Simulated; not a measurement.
# Charge state 0 of S_Cl in AcCl3 (P6_3/m), part 2 of 2

Aim: the structure, spin and electronic states of S_Cl in AcCl3 (P6_3/m) with charge 0. The model is a cell of 48 host atoms with 1 Cl taken out and 1 S put in.

Plane-wave PAW DFT, PBEsol; relaxation and single points of a defect supercell.

So far: The structure; Relaxing the atoms, PBEsol.

### Step 3. Levels and charges at this geometry

Level of this step: plane-wave PAW DFT, PBEsol; single point of a neutral defect supercell on the structure relaxed with PBEsol.

This run also reports how far each state near the gap is spread, and the spin density at the nuclei.

Contents of q0_M1.point/input.yaml:

```yaml
crystal:
  checkpoint: "../q0_M1.relax.run"
  host: checkpoint
basis:
  ecutwfc: 420
  xc_grid: 2
hamiltonian:
  xc: pbesol
kpoints:
  mp_grid: { grid: [1, 1, 1] }
magnetization:
  spin_polarized: true
  initial_magnetization: 1
  spin_locking: { lock_magnetization: hard }
scf:
  occupations: { method: fixed }
  max_iter: 60
output:
  forces: true
  eigenvalues: true
  charged_corrections:
    epsilon: [3.43, 3.43, 3.72]
    static_epsilon: [7.27, 7.27, 9.66]
    defect_position: [0.594346, 0.491901, 0.625]
  eigenstates: { localisation: true }
  populations: true
  efg: {}
  band_densities: [{ bands: [v1, v1] }, { bands: [c1, c1] }]
  write_density: true
  write_potential: true
  volumetric_format: npy
  elf: true
checkpoint:
  read: "../q0_M1.relax.run"
  write: "../q0_M1.point.run"
  compress: false
  write_wavefunctions: false
  write_every: 100000
```

Launch:

```sh
$ dft run input.yaml --threads 4 --pin off --max-ram 7536MiB --backend cpu --events-out ev --progress --plain --runs-dir out
```

Numbers of over 12 decimals in the logs are rounded to 6 here.

The program printed:

```text
[...]
crystal.checkpoint: the structure is that of <dir>, a `relax` run, at its step 5: its result, under pbesol at a charge of 0 e; 48 atoms read, 0 with a starting moment; crystal.structure_sha256 for this input is
Ac: projections on atomic orbitals take those of the free atom [Xe 4f14] 5d10 5f0 6s2 6p6 6d1 7s2, of charge +0.00 (hamiltonian.pseudopotentials.projection_atoms); [...]
Ac: output.efg is read without spin–orbit coupling, which moves field gradients at and beside such atoms by some per cent and up to a factor of two; PAW files take it under magnetization.noncollinear and magnetization.spin_orbit
[...]
Crystal: 48 atoms, lattice volume = 1350.985 Å³
Basis set: ecut = 420 eV, 26359 PW (Γ), exchange–correlation on 200×200×144 points (8 copies of the dense FFT grid, shifted against one another)
Bands: 303, of which v1, the nominal top of the filled ones, is band 252 counted from 1 (251 counted from 0)
Symmetry: 1 space group operations
[...]
k-points: 1
[...]
Stability of the state it starts from, as read at its close in the collinear treatment: not read negative (Ritz values of 1 − χ₀K, real part plus size of imaginary part, from 0.99 to 2.1, by its mixing steps under no symmetry); [...]
Starting moments: Σ|m| = 1 μB on 48 of 48 sites; this step starts from the density that it was given
[...]
SCF iter   1: F=—  HF=-228430.836418 eV  |F-HF|=—  |Δ(HF+E_count)|=         —  Δρ=3.80e-7 (↑2.98e-7 ↓3.80e-7)  dr2=4.32e-9  dr2_m=3.62e-10  M=1.000 μB ∫|m|=1.084 μB  β_m=0.30  ethr=2.72e-12  ⟨swp⟩=4.5  Hψ=1504  notcnv=0
[...]
SCF iter   2: F=-228430.836418 eV  HF=-228430.836418 eV  |F-HF|=5.91e-8  |Δ(HF+E_count)|=   4.26e-8  Δρ=2.85e-7 (↑2.11e-7 ↓2.85e-7)  dr2=2.22e-9  dr2_m=2.35e-10  M=1.000 μB ∫|m|=1.084 μB  ethr=1.00e-12  ⟨swp⟩=7.0  Hψ=2907  notcnv=0
SCF 1 converged in 2 iterations: F = -228430.836418 eV  dr2 = 2.22e-9
[...]
SCF converged after 2 iterations
[...]
Magnetization: 1.0000 μB (252.0000 up, 251.0000 down)
Absolute magnetization: 1.0821 μB (∫|ρ↑−ρ↓|, with the PAW one-centre terms)
[...]
Per-site moments (μB) at R_I (Å): [(5.0377278492354824e-5, 1.236209), (0.000122659, 1.234947), (-0.000398603, 1.232462), [... 45 left out ...]
Free energy (F): -228430.836418 eV
[...]
Internal energy: -228430.836418 eV  (E = F + TS)
E sigma→0 (E₀):  -228430.836418 eV
Fermi energy:    5.570450 (↑ 5.353269, ↓ 5.570450) eV
[...]
--- Forces (eV/Å), atoms counted from 1 ---
  atom   1  Ac     0.00342519    -0.00360952    -0.00272046
  atom   2  Ac    -0.00147904    -0.00881696    -0.00143584
  atom   3  Ac    -0.00136729     0.00256082     0.00182944
  [... 4 atoms left out ...]
  atom   8  Cl     0.00182978     0.00245705     0.00114593
  [... 9 atoms left out ...]
  atom  18  Cl     0.00096579    -0.00238632    -0.00134422
  [... 1 atom left out ...]
  atom  20  Cl     0.00147647     0.00259645    -0.00170435
  [... 6 atoms left out ...]
  atom  27  Ac    -0.00170217     0.00468445    -0.00061410
  [... 1 atom left out ...]
  atom  29  Ac    -0.00838047    -0.00336049     0.00254418
  [... 8 atoms left out ...]
  atom  38  Cl     0.00379125    -0.00306177    -0.00052079
  [... 3 atoms left out ...]
  atom  42  Cl    -0.00008093    -0.00365775     0.00044391
  [... 1 atom left out ...]
  atom  44  Cl    -0.00013410     0.00108838     0.00213547
  [... 2 atoms left out ...]
  atom  47  S      0.00108435    -0.00797177    -0.00016606
  [... 1 atom left out ...]
  max |Σ_I F_I| component: 1.33e-5 eV/Å
--- PAW observables at the nuclei: V_zz in 10²¹ V/m², potentials from the cell's mean, atoms counted from 1 ---
  [... 4 lines on atoms farther from the defect left out ...]
  atom   3  Ac V_zz =   -13.205480   η = 0.4687   by run symmetry: allowed
            electrostatic potential = -20228.845103 V   contact ρ = 37197385.951060 e/Å³   contact ρ_s (e/Å³): all electrons -0.549974, valence -0.548537
  [... 8 lines on atoms farther from the defect left out ...]
  atom   8  Cl V_zz =    -3.799508   η = 0.4305   by run symmetry: allowed
[...]
atom  18  Cl V_zz =    -4.057577   η = 0.5466   by run symmetry: allowed
[...]
atom  20  Cl V_zz =    -4.129889   η = 0.2973   by run symmetry: allowed
[...]
atom  27  Ac V_zz =   -13.187393   η = 0.4569   by run symmetry: allowed
[...]
atom  29  Ac V_zz =    -6.607447   η = 0.6502   by run symmetry: allowed
[...]
atom  38  Cl V_zz =    +4.846602   η = 0.9662   by run symmetry: allowed
[...]
atom  42  Cl V_zz =    -4.056591   η = 0.5436   by run symmetry: allowed
[...]
atom  44  Cl V_zz =    -4.134699   η = 0.2952   by run symmetry: allowed
[...]
atom  47  S  V_zz =   +26.973858   η = 0.0785   by run symmetry: allowed
[...]
--- Band table (eV) ---
[...]
--- Löwdin populations: 48 sites ---
  site symbol       q [e]    m [muB]
     0     Ac     20.5768     0.0001
     1     Ac     20.5767     0.0003
     2     Ac     20.6269    -0.0012
  [... 4 atoms left out ...]
     7     Cl      7.1137     0.0064
  [... 9 atoms left out ...]
    17     Cl      7.1157     0.0145
  [... 1 atom left out ...]
    19     Cl      7.1204     0.0342
  [... 6 atoms left out ...]
    26     Ac     20.6271    -0.0012
  [... 1 atom left out ...]
    28     Ac     20.6246     0.0060
  [... 8 atoms left out ...]
    37     Cl      7.1056     0.0452
  [... 3 atoms left out ...]
    41     Cl      7.1156     0.0144
  [... 1 atom left out ...]
    43     Cl      7.1201     0.0345
  [... 2 atoms left out ...]
    46      S      5.9965     0.8137
  [... 1 atom left out ...]
  spilling = 0.001694 (of n_electrons = 503.000000)
--- Band densities, each state counted as filled ---
  window                                       electrons  max residual (eV)  cut levels
  bands: [v1, v1]                    1.000000 + 1.000000             2.3e-5           0
  bands: [c1, c1]                    1.000000 + 1.000000             3.9e-5           0
```

The job ended after 32 s (4 threads of Arm Neoverse V1, shared host; peak memory 3.4 GiB; 2 min of CPU time).

States next to the filling edge at the first k-point, on the run's own zero (eigenstates.tsv). The participation number counts the atoms that a state is spread over, of 48; bands count from 0.

| spin | band | energy (eV) | occupation | participation | largest share on | share |
| --- | --- | --- | --- | --- | --- | --- |
| down | 245 | 4.673 | 1.00 | 24.0 | Cl22 | 0.07 |
| down | 246 | 4.762 | 1.00 | 35.4 | Cl23 | 0.06 |
| down | 247 | 4.778 | 1.00 | 30.3 | Cl33 | 0.05 |
| down | 248 | 4.823 | 1.00 | 34.8 | Cl40 | 0.05 |
| down | 249 | 5.421 | 1.00 | 2.9 | S47 | 0.57 |
| down | 250 | 5.571 | 1.00 | 2.4 | S47 | 0.63 |
| down | 251 | 6.180 | 0.00 | 1.8 | S47 | 0.73 |
| down | 252 | 9.824 | 0.00 | 40.3 | Ac4 | 0.04 |
| down | 253 | 10.450 | 0.00 | 27.4 | Ac3 | 0.08 |
| down | 254 | 10.456 | 0.00 | 31.7 | Ac30 | 0.06 |
| down | 255 | 10.461 | 0.00 | 26.4 | Ac1 | 0.07 |
| up | 246 | 4.754 | 1.00 | 34.9 | Cl23 | 0.06 |
| up | 247 | 4.767 | 1.00 | 29.3 | Cl33 | 0.05 |
| up | 248 | 4.804 | 1.00 | 32.3 | Cl40 | 0.05 |
| up | 249 | 5.072 | 1.00 | 3.6 | S47 | 0.51 |
| up | 250 | 5.225 | 1.00 | 3.8 | S47 | 0.50 |
| up | 251 | 5.353 | 1.00 | 2.7 | S47 | 0.59 |
| up | 252 | 9.818 | 0.00 | 40.4 | Ac4 | 0.04 |
| up | 253 | 10.438 | 0.00 | 24.9 | Ac3 | 0.09 |
| up | 254 | 10.453 | 0.00 | 25.6 | Ac4 | 0.08 |
| up | 255 | 10.458 | 0.00 | 26.5 | Ac1 | 0.08 |
| up | 256 | 10.477 | 0.00 | 27.8 | Ac5 | 0.08 |

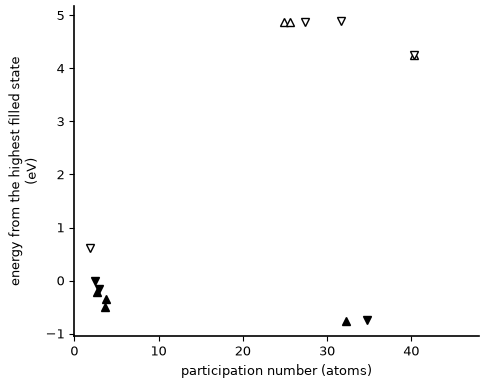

States next to the filling edge at the first k-point: energy against spread. Filled marks are occupied, open marks empty; triangles up and down are the spins.

Under PBEsol at the zone centre alone, the highest filled state is spin down, spread over 2 of 48 atoms, and the lowest empty one, 0.61 eV above it, is spin down, spread over 2 of 48 atoms.

Valence electrons by atom (Löwdin), nearest atoms first, with the excess over far atoms of the same element, which can also hold differences between inequivalent host sites (the log counts sites from 0):

| atom | distance from the centre (Å) | electrons | excess |
| --- | --- | --- | --- |
| S47 | 0.16 | 5.997 | - |
| Ac3 | 3.05 | 20.627 | 0.050 |
| Ac27 | 3.05 | 20.627 | 0.051 |
| Ac29 | 3.06 | 20.625 | 0.048 |
| Cl20 | 3.42 | 7.120 | 0.004 |
| Cl44 | 3.42 | 7.120 | 0.003 |
| Cl38 | 3.44 | 7.106 | -0.011 |
| Cl18 | 3.48 | 7.116 | -0.001 |

The largest moments in the atoms' spheres: S47 0.66, Cl38 0.04, Cl44 0.03, Cl20 0.03, Cl18 0.01, Cl42 0.01 μB.

Contact couplings A = (2/3) μ0 ge μB gN μN ρs / (2S h), for each element's most abundant magnetic isotope:

| atom | isotope | distance from the centre (Å) | contact spin density (e/Å³) | A (MHz) |
| --- | --- | --- | --- | --- |
| Ac3 | 227Ac | 3.05 | -0.550 | -47.6 |
| Ac27 | 227Ac | 3.05 | -0.549 | -47.5 |
| Ac30 | 227Ac | 6.28 | 0.257 | 22.3 |
| Ac29 | 227Ac | 3.06 | -0.236 | -20.4 |
| Ac4 | 227Ac | 6.47 | 0.221 | 19.1 |
| S47 | 33S | 0.16 | 0.181 | 9.2 |
| Cl38 | 35Cl | 3.44 | 0.138 | 9.0 |
| Ac5 | 227Ac | 5.39 | 0.0832 | 7.2 |
| Cl18 | 35Cl | 3.48 | 0.0720 | 4.7 |
| Cl42 | 35Cl | 3.49 | 0.0713 | 4.6 |

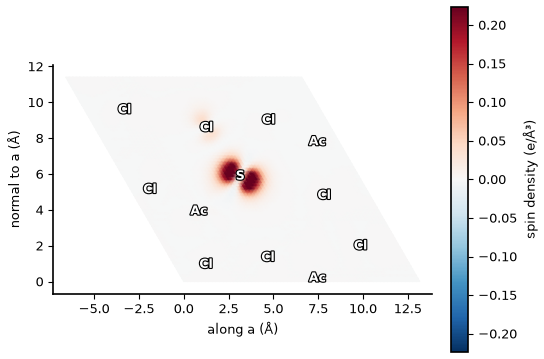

Spin density in the ab plane at fractional z = 0.625, through the centre, with atoms of Ac and Cl and S within 0.45 Å of it.

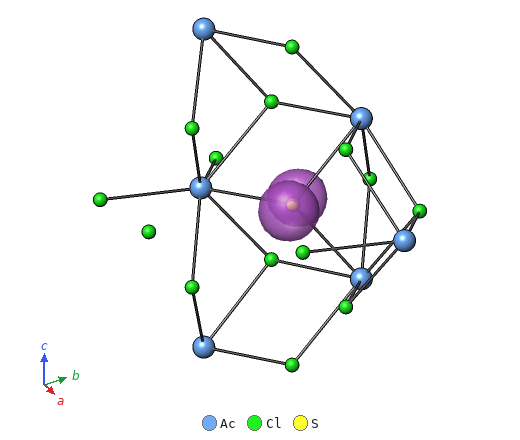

Surface of spin density = 0.067 e/Å³, which holds about 50 % of the integral of its size. Atoms within 5.5 Å of the centre are drawn. Bonds to atoms that aren't drawn are left out.

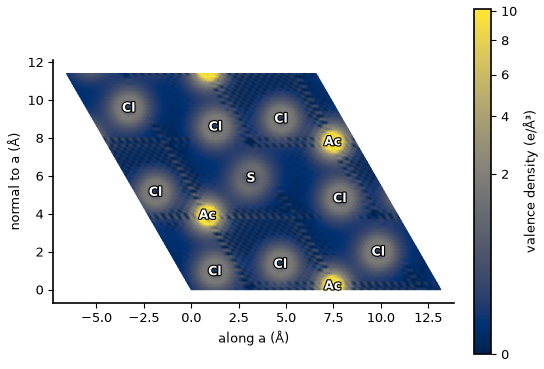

Valence density in the ab plane at fractional z = 0.625, through the centre, with atoms of Ac and Cl and S within 0.45 Å of it. It is the smooth field of the valence electrons, not physical close to the nuclei. The colour scale is stretched toward low values.

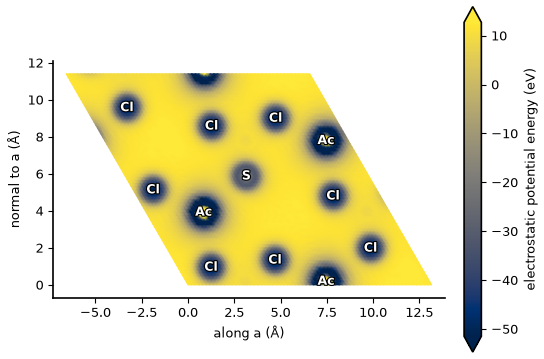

Electrostatic potential energy in the ab plane at fractional z = 0.625, through the centre, with atoms of Ac and Cl and S within 0.45 Å of it. With pseudopotentials it is smooth inside the atoms' cores, unlike the true potential.

From the caveats of place-levels on the PBEsol run of this state at the zone centre alone, each cut to its opening words:

- charge 0 (1 μB): its only k-point is the zone centre, where a defect's energies can be off by tenths of an eV or more
- charge 0 (1 μB): flagged: stability check not made

### Step 4. Results

- charge: 0
- total moment: 1.00 μB, locked in the input
- energy gained in the first finished relaxation of this state as set up: 0.15 eV, from the randomly displaced start
- largest displacement from the ideal sites: 0.16 Å
- neighbours of S47: Ac 2.99, Ac 2.99, Ac 3.01, Cl 3.29, Cl 3.32, Cl 3.32 Å
- move of S47 off its site: 0.16 Å
- highest filled state at the first k-point: spin down, spread over 2 of 48 atoms
- lowest empty state at the first k-point: 0.61 eV above it, spin down, spread over 2 of 48 atoms
- largest moment in an atom's sphere: 0.66 μB on S47
- largest contact hyperfine coupling: -48 MHz (227Ac, Ac3)

In words: At charge 0 the cell relaxes by 0.15 eV from its start (a figure that depends in part on that start) in its first finished relaxation; after the last one (PBEsol) atoms stand up to 0.16 Å from the ideal sites; at the first k-point the highest filled state is spread over 2 of 48 atoms and the lowest empty one lies 0.61 eV above it. place-levels (PBEsol) holds charge 0 at 1 μB, and puts (0/−1) at 1.56 eV above the valence top, with a gap of 4.94 eV. The energy fell by 0.154 eV from the randomly displaced start; against the sites as typed, S47 ends farthest off, by 0.16 Å, once the mean shift is taken out. Limits: sampling at the zone centre alone can move energies of charged and open-shell states by tenths of an eV or more in cells of this size; the images are only 9.0 Å apart; PBEsol makes the gap too small and tends to spread out bound carriers; spin–orbit coupling, which can matter with heavy atoms, is left out.

[Logs are printed without paths, hosts, clocks, repeated set-up lines and the standing remarks that a program may print on its own settings, such as how far it seeks lower states.]

[Hosts, paths, dates, database ids (printed as entryN), source tags and the programs' standing remarks are cut or masked in the printed files.]

[A defect's name tells the site on which it was built; relaxed atoms can leave that site.]

[For some hosts the program warned that the k-mesh of the response run may be too coarse for force constants and the static dielectric constant; such warnings are not shown here.]
